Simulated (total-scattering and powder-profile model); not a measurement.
# A simulated diffractometer scan of BaTiO₃

Barioperovskite (BaTiO₃), orthorhombic, space group Amm2 (No. 38); a = 3.986 Å, b = 5.674 Å and c = 5.690 Å. The scan is simulated, not measured: kinematic lines for Cu Kα₁ radiation, an instrument's peak width, crystallites of 40 nm, a background and counting noise; each point is the mean of seven steps.

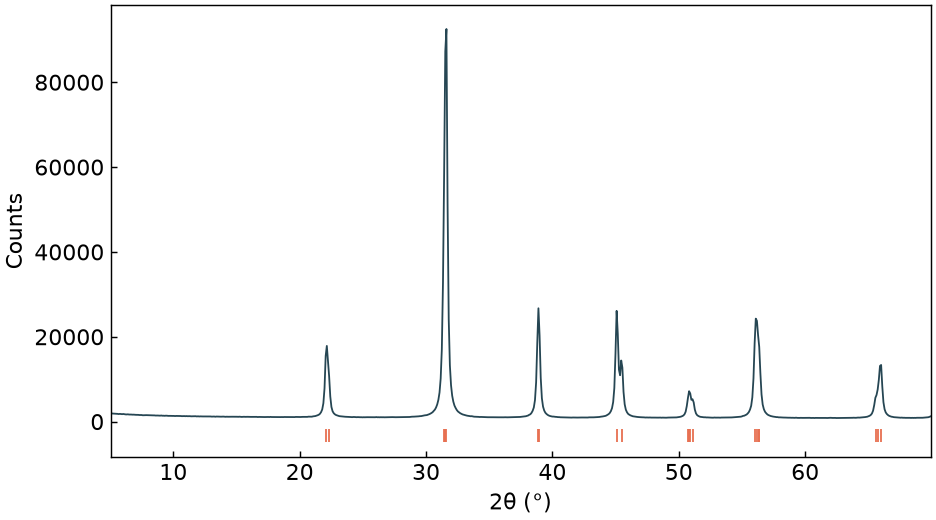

The ticks mark the lines that reach 0.4 % of the strongest. Of the 18 that reach 3 % of the strongest, eight form maxima of their own and ten merge with neighbours. The highest peak, at 31.58°, is made mainly by two lines that merge: (111) and (020).
